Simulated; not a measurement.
# Relaxation around a Cu interstitial in AlAs

A Cu interstitial in AlAs, a crystal with space group F4̄3m: charge state +2, in a supercell of 55 atoms whose total spin moment was set to 1 μB. The atoms were relaxed with r²SCAN.

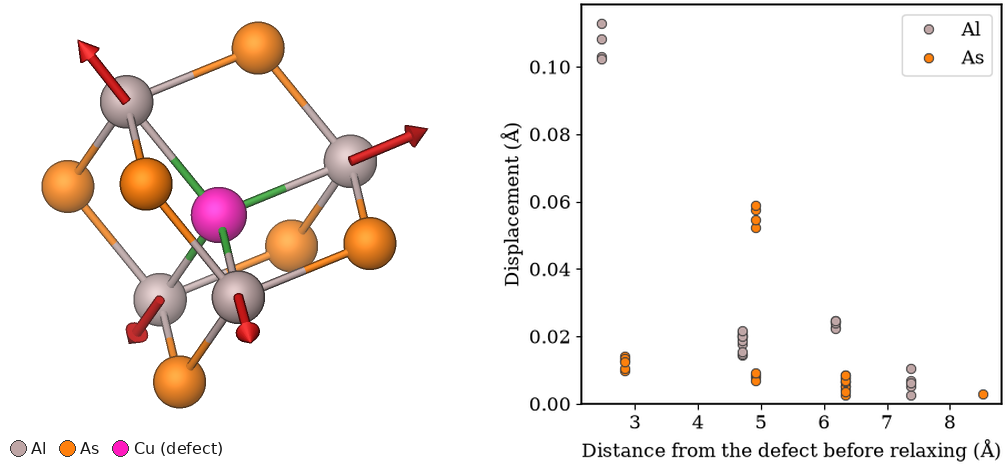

Left: the surroundings of the defect before relaxing, with arrows 13 times as long as the displacements. Right: how far each other atom moves.

The nearest neighbours of the Cu atom are four Al. Their distance from it grows from 2.46 to 2.56 Å on average. The largest displacement of another atom is 0.11 Å; beyond 6.0 Å, half the shortest distance between a defect and its periodic image, no atom moves by more than 0.03 Å.

Measured cost: 32 min on 4 threads of Arm Neoverse V1, shared host (relaxation of atoms, r2SCAN, spin-polarised, Al27CuAs27, 55 atoms, charge +2, k-mesh 2×2×2, cutoff 500 eV).
